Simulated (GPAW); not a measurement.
# BiTeI (P3m1): changed settings of a GW run in GPAW

What do changed inputs do to GW on BiTeI (P3m1)?

Main program and level: GPAW 26.7.0; LDA and many-body steps on it, plane waves.

### Step 1. The structure

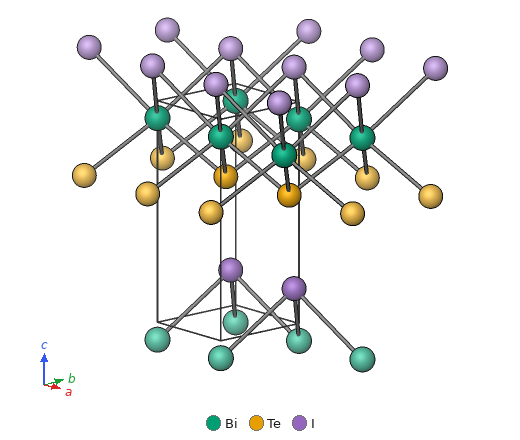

The starting structure, seen from a free direction (bismuth teal, tellurium orange, iodine purple). 2×1×1 cells are drawn. Some periodic images of atoms are drawn too.

As a file:

```cif
data_structure
_symmetry_space_group_name_H-M 'P 1'
_symmetry_Int_Tables_number 1
_cell_length_a 4.3391
_cell_length_b 4.3391
_cell_length_c 6.8540
_cell_angle_alpha 90.000
_cell_angle_beta 90.000
_cell_angle_gamma 120.000
_cell_volume 111.76
loop_
_atom_site_label
_atom_site_type_symbol
_atom_site_fract_x
_atom_site_fract_y
_atom_site_fract_z
_atom_site_occupancy
Bi1 Bi 0.00000 0.00000 0.92134 1
Te2 Te 0.66667 0.33333 0.68688 1
I3 I 0.33333 0.66667 0.21109 1
```

The lattice is a measured one from papers, the positions are the Materials Project's; both are kept fixed. Spin-orbit coupling is left out unless a step names it.

### Step 2. Base

This step: GPAW 26.7.0; G0W0 on LDA, plane waves, PAW.

Now the one-shot GW correction: screening in the RPA, then the self-energy of the levels asked for.

run.py reads:

```python
import json
import numpy as np
from gpaw.mpi import world
from gpaw.response.g0w0 import G0W0

gw = G0W0('full.gpw',
    filename='gw',
    kpts=[0, 2],
    bands=(12, 16),
    ecut=100,
    nbands=253,
    integrate_gamma='WS',
    mpa={'npoles': 4, 'wrange': [0, 40], 'varpi': 20.0, 'eta0': 0.01, 'eta_rest': 1.0, 'alpha': 1})
gw.calculate()
res = {mode: {k: v for k, v in r.items() if k != 'sigma_eskwn'}
       for mode, r in gw.all_results.items()}

if world.rank == 0:
    with open('result.json', 'w') as f:
        json.dump(res, f, default=lambda x: x.tolist())
```

Command:

```sh
> mpirun -n 8 gpaw python run.py
```

Numbers of over 12 decimals in the logs are rounded to 6 here.

The program printed:

```text
Using integrator: PointIntegrator
FrequencyGridDescriptor(from 0.000+0.010j to 40.000+20.000j eV, 8 points)
Nonperiodic BCs:  [False False False]
Using integrator: PointIntegrator
FrequencyGridDescriptor(from 0.000+0.010j to 40.000+20.000j eV, 8 points)
Nonperiodic BCs:  [False False False]
  ___  _ _ _
 |   || | | |
 | | || | | |
 |__ ||_____|
 |___|

BZ k-points: Symmetries present (total): 6

  [... matrices ...]
36 k-points: 3 x 3 x 4 Monkhorst-Pack grid + [0.000000,0.000000,1/8]
10 k-points in the irreducible part of the Brillouin zone
       k-points in crystal coordinates                weights
   0:     0.00000000    0.00000000    0.00000000          1/36
   1:     0.00000000    0.00000000    0.25000000          2/36
   2:     0.00000000    0.00000000    0.50000000          1/36
   3:     0.33333333    0.00000000   -0.25000000          6/36
   4:     0.33333333    0.00000000    0.00000000          6/36
   5:     0.33333333    0.00000000    0.25000000          6/36
   6:     0.33333333    0.00000000    0.50000000          6/36
   7:     0.33333333    0.33333333    0.00000000          2/36
   8:     0.33333333    0.33333333    0.25000000          4/36
   9:     0.33333333    0.33333333    0.50000000          2/36

Distributing spins, k-points and bands (1 x 2 x 4) over 8 processes
Number of blocks: 1

Quasi particle states:
k-points (IBZ indices): [0, 2]
Band range: (12, 16)
  [... matrices ...]
Computational parameters:
Plane wave cut-off: 100 eV
Number of bands: 253
Coulomb cutoff: None
Broadening: 0.1 eV

fxc modes: GW
Kernel: RPA
Using multipole approximation:
  Number of poles: 4
  Energy range: Re(E[-1]) = 1.470 Hartree
  Imaginary range: Im(E[-1]) = 0.735 Hartree
  Imaginary shift: Im(E[1]) = 0.037 Hartree
  Imaginary Origin shift: Im(E[0])= 0.000 Hartree
Summing all q:

Calculating screened Coulomb potential
No Coulomb truncation
FrequencyGridDescriptor(from 0.000+0.010j to 40.000+20.000j eV, 8 points)
Removing empty qpoint cache files...

Calculating chi0 body with:
    Ground state adapter containing:
    Number of spins: 1
    Number of kpoints: 36
    Number of irreducible kpoints: 10
    Number of completely occupied states: 14
    Number of partially occupied states: 14
    Occupied states memory: 4.306640625 M / cpu

    Linear response parametrization:
    q_c: [0.0, 0.0, 0.0]
    Number of frequency points: 8
    Planewave cutoff: 100.0
    Number of bands: 253
    Number of planewaves: 263
    Broadening (eta): 1e-06
    comm.size: 8
    kncomm.size: 8
    blockcomm.size: 1

    Memory estimate of potentially large arrays:
        chi0_wGG: 8.443481 M / cpu
Integrating chi0 body.

Symmetries of q_c:
    Direct symmetries (Uq -> q): 6
    Indirect symmetries (TUq -> q): 6
In total 12 allowed symmetries.

  [... matrices ...]
10 groups of equivalent kpoints. 72.222222% reduction.

Integral kind: response function
Integrating chi0 head and wings.

Symmetries of q_c:
    Direct symmetries (Uq -> q): 6
    Indirect symmetries (TUq -> q): 6
In total 12 allowed symmetries.

  [... matrices ...]
10 groups of equivalent kpoints. 72.222222% reduction.

Integral kind: response function wings

Calculating chi0 body with:
    Ground state adapter containing:
    Number of spins: 1
    Number of kpoints: 36
    Number of irreducible kpoints: 10
    Number of completely occupied states: 14
    Number of partially occupied states: 14
    Occupied states memory: 4.306640625 M / cpu

[... the further q-points ...]

Results:
f:      Occupation numbers
eps:     KS-eigenvalues [eV]
vxc:     KS vxc [eV]
exx:     Exact exchange [eV]
sigma:   Self-energies [eV]
dsigma:  Self-energy derivatives
Z:       Renormalization factors
qp:      QP-energies [eV]

k-point 0 (0): (0.000, 0.000, 0.000)                GW
band       f     eps     vxc     exx   sigma  dsigma       Z      qp
                                                                   GW
  12   1.000   3.075 -14.596 -16.406   1.484  -0.346   0.743   2.833
  13   1.000   3.366 -14.164 -15.426   1.145  -0.344   0.744   3.279
  14   0.000   5.331 -13.225  -9.457  -3.144  -0.307   0.765   5.808
  15   0.000   6.124 -14.007 -10.239  -3.135  -0.318   0.759   6.605

k-point 1 (2): (0.000, 0.000, 0.500)                GW
band       f     eps     vxc     exx   sigma  dsigma       Z      qp
                                                                   GW
  12   1.000   3.241 -14.821 -16.582   1.440  -0.341   0.746   3.002
  13   1.000   3.854 -14.460 -15.084   0.635  -0.321   0.757   3.862
  14   0.000   5.051 -13.453  -9.765  -3.030  -0.295   0.772   5.560
  15   0.000   5.877 -13.612  -9.966  -3.048  -0.310   0.763   6.334
```

Wall time 76 s (8 MPI ranks of AMD EPYC 9B45 (Zen 5), shared host); peak memory 3.7 GiB.

This step gave:

```
G0W0 gap on the points computed              : 1.697 eV
least direct G0W0 gap on the computed points : 1.697 eV
Z at the valence top                         : 0.7571
Z at the conduction bottom                   : 0.7722
starting gap on the mesh                     : 1.197 eV
k of the valence top                         : 0, 0, 0.5
k of the conduction bottom                   : 0, 0, 0.5
```

The gap on the mesh goes from 1.20 eV to 1.70 eV, a correction of +0.50 eV.

### Step 3. Number of poles

run.py: that of step 2 with these lines changed.

```diff
@@ -12,3 +12,3 @@
     integrate_gamma='WS',
-    mpa={'npoles': 4, 'wrange': [0, 40], 'varpi': 20.0, 'eta0': 0.01, 'eta_rest': 1.0, 'alpha': 1})
+    mpa={'npoles': 6, 'wrange': [0, 60], 'varpi': 20.0, 'eta0': 0.01, 'eta_rest': 1.0, 'alpha': 1})
 gw.calculate()
```

Command:

```sh
> mpirun -n 8 gpaw python run.py
```

The program printed:

```text
Using integrator: PointIntegrator
FrequencyGridDescriptor(from 0.000+0.010j to 60.000+20.000j eV, 12 points)
Nonperiodic BCs:  [False False False]
Using integrator: PointIntegrator
FrequencyGridDescriptor(from 0.000+0.010j to 60.000+20.000j eV, 12 points)
Nonperiodic BCs:  [False False False]
  ___  _ _ _
 |   || | | |
 | | || | | |
 |__ ||_____|
 |___|

BZ k-points: Symmetries present (total): 6

  [... matrices ...]
36 k-points: 3 x 3 x 4 Monkhorst-Pack grid + [0.000000,0.000000,1/8]
10 k-points in the irreducible part of the Brillouin zone
       k-points in crystal coordinates                weights
   0:     0.00000000    0.00000000    0.00000000          1/36
   1:     0.00000000    0.00000000    0.25000000          2/36
   2:     0.00000000    0.00000000    0.50000000          1/36
[...]
8:     0.33333333    0.33333333    0.25000000          4/36
   9:     0.33333333    0.33333333    0.50000000          2/36

Distributing spins, k-points and bands (1 x 2 x 4) over 8 processes
Number of blocks: 1

Quasi particle states:
k-points (IBZ indices): [0, 2]
Band range: (12, 16)
  [... matrices ...]
Computational parameters:
Plane wave cut-off: 100 eV
Number of bands: 253
Coulomb cutoff: None
Broadening: 0.1 eV

fxc modes: GW
Kernel: RPA
Using multipole approximation:
  Number of poles: 6
  Energy range: Re(E[-1]) = 2.205 Hartree
  Imaginary range: Im(E[-1]) = 0.735 Hartree
  Imaginary shift: Im(E[1]) = 0.037 Hartree
  Imaginary Origin shift: Im(E[0])= 0.000 Hartree
Summing all q:

Calculating screened Coulomb potential
No Coulomb truncation
FrequencyGridDescriptor(from 0.000+0.010j to 60.000+20.000j eV, 12 points)
Removing empty qpoint cache files...

Calculating chi0 body with:
    Ground state adapter containing:
    Number of spins: 1
[...]
q_c: [0.0, 0.0, 0.0]
    Number of frequency points: 12
    Planewave cutoff: 100.0
    Number of bands: 253
    Number of planewaves: 263
    Broadening (eta): 1e-06
    comm.size: 8
    kncomm.size: 8
    blockcomm.size: 1

    Memory estimate of potentially large arrays:
        chi0_wGG: 12.665222 M / cpu
Integrating chi0 body.

Symmetries of q_c:
    Direct symmetries (Uq -> q): 6
    Indirect symmetries (TUq -> q): 6
In total 12 allowed symmetries.

  [... matrices ...]
10 groups of equivalent kpoints. 72.222222% reduction.

Integral kind: response function
Integrating chi0 head and wings.

Symmetries of q_c:
    Direct symmetries (Uq -> q): 6
    Indirect symmetries (TUq -> q): 6
In total 12 allowed symmetries.

  [... matrices ...]
10 groups of equivalent kpoints. 72.222222% reduction.

Integral kind: response function wings

Calculating chi0 body with:
    Ground state adapter containing:
    Number of spins: 1
    Number of kpoints: 36
    Number of irreducible kpoints: 10
    Number of completely occupied states: 14
    Number of partially occupied states: 14
    Occupied states memory: 4.306640625 M / cpu

[... the further q-points ...]

Results:
f:      Occupation numbers
eps:     KS-eigenvalues [eV]
vxc:     KS vxc [eV]
exx:     Exact exchange [eV]
sigma:   Self-energies [eV]
dsigma:  Self-energy derivatives
Z:       Renormalization factors
qp:      QP-energies [eV]

k-point 0 (0): (0.000, 0.000, 0.000)                GW
band       f     eps     vxc     exx   sigma  dsigma       Z      qp
                                                                   GW
  12   1.000   3.075 -14.596 -16.406   1.513  -0.350   0.741   2.855
  13   1.000   3.366 -14.164 -15.426   1.173  -0.344   0.744   3.300
  14   0.000   5.331 -13.225  -9.457  -3.151  -0.310   0.764   5.803
[...]
k-point 1 (2): (0.000, 0.000, 0.500)                GW
band       f     eps     vxc     exx   sigma  dsigma       Z      qp
                                                                   GW
[...]
14   0.000   5.051 -13.453  -9.765  -3.036  -0.297   0.771   5.554
  15   0.000   5.877 -13.612  -9.966  -3.045  -0.313   0.762   6.336
```

It took 1.8 min on 8 MPI ranks; peak memory 4.6 GiB; 14 min of CPU time.

This step gave:

- G0W0 gap on the points computed: 1.677 eV
- least direct G0W0 gap on the computed points: 1.677 eV
- Z at the valence top: 0.7551
- Z at the conduction bottom: 0.7709
- starting gap on the mesh: 1.197 eV
- k of the valence top: 0, 0, 0.5
- k of the conduction bottom: 0, 0, 0.5

Against G0W0 in GPAW (3×3×4 mesh, 253 bands, screening to 100 eV, multipole), the gap moves by −0.020 eV.

### Step 4. Side by side

Times are wall times on 8 MPI ranks of AMD EPYC 9B45 (Zen 5), shared host, good to a factor of about two.

```tsv
run	mesh	bands	screening cutoff (eV)	DFT gap (eV)	gap on the mesh (eV)	direct (eV)	time
base	3×3×4	253	100	1.197	1.697	1.697	76 s
number of poles	3×3×4	253	100	1.197	1.677	1.677	1.8 min
```

### Step 5. Results

```yaml
base: 1.697 eV
number_of_poles: 1.677 eV
known_limits: not at the basis limit; no spin-orbit coupling; coarse k mesh
```

Number of poles: −0.020 eV against base. Bands and cutoff are finite, so the gap is not at the basis limit. The miss can reach some tenths of an eV and take either sign; the mesh is an error of its own. These stock PAW sets were not made for GW; the filled d or f shell of I and Te lies in the frozen core, which bears on start and correction. In the G0W0 runs levels were corrected at 2 k points alone, so a gap called «on the mesh» is the least over those, and an edge elsewhere would be missed. The 3×3×4 mesh is coarse for this cell, which bears on the long-range parts of exchange and screening. Where an edge is built on 6p states of lead, bismuth or thallium, scalar-relativistic gaps usually stand too wide, by a few tenths to over one eV. The many-body steps are scalar-relativistic: spin-orbit coupling is not in them.

[Paths, hosts, dates, memory and timing lines, banners, echoed tables and standing remarks are left out of the program output.]

[Logs are printed without paths, hosts, clocks, repeated set-up lines and the standing remarks that a program may print on its own settings, such as how far it seeks lower states.]

[Runs of the session that timed out or met a known fault of the program may be left out.]

[Hosts, paths, dates, database ids (printed as entryN), source tags and the programs' standing remarks are cut or masked in the printed files.]
